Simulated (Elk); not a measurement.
# A spectrum of RbCl on a coarse and a fine mesh

RbCl in the cubic space group Fm3̄m, a = 6.548 Å. Two runs with PBEsol in Elk differ in the mesh of k-points alone. The plot shows ε₂, with Lorentzian lines of 0.20 eV full width.

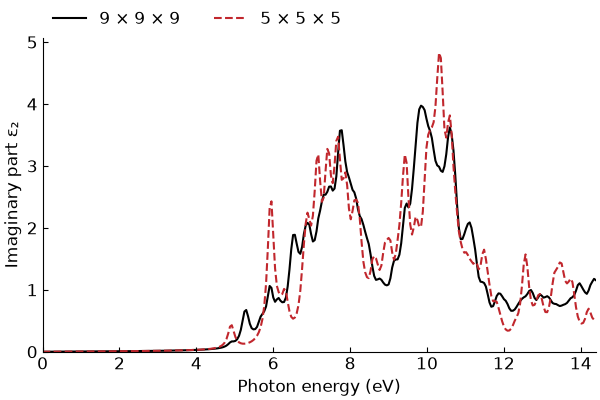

The two curves differ by up to 41 % of the tallest peak. The coarse mesh has peaks at 5.9, 10.3, 12.6 and 13.5 eV where the fine one gives less than two thirds of the height. With few points each transition shows as a line of its own, so such peaks belong largely to the sampling, not to the crystal. The finer curve still shows ripples too, so it isn't settled either. The dielectric constant ε∞ is less sensitive: 2.55 on both meshes.

Values given without a source come from calculations.

Measured cost of this study's runs, whether or not they are used above (Elk, PBEsol, LAPW, RbCl, 2 atoms), all on 4 threads of Arm Neoverse V1, shared host:

| run | k-mesh | wall time |
| --- | --- | --- |
| SCF | 9×9×9 | 9.4 s |
| independent-particle spectrum | 9×9×9 | 0.81 s |
| SCF | 5×5×5 | 4.2 s |
| independent-particle spectrum | 5×5×5 | 0.38 s |

Each time is that of one step. Some steps read the files of earlier runs, which need not all be listed here.
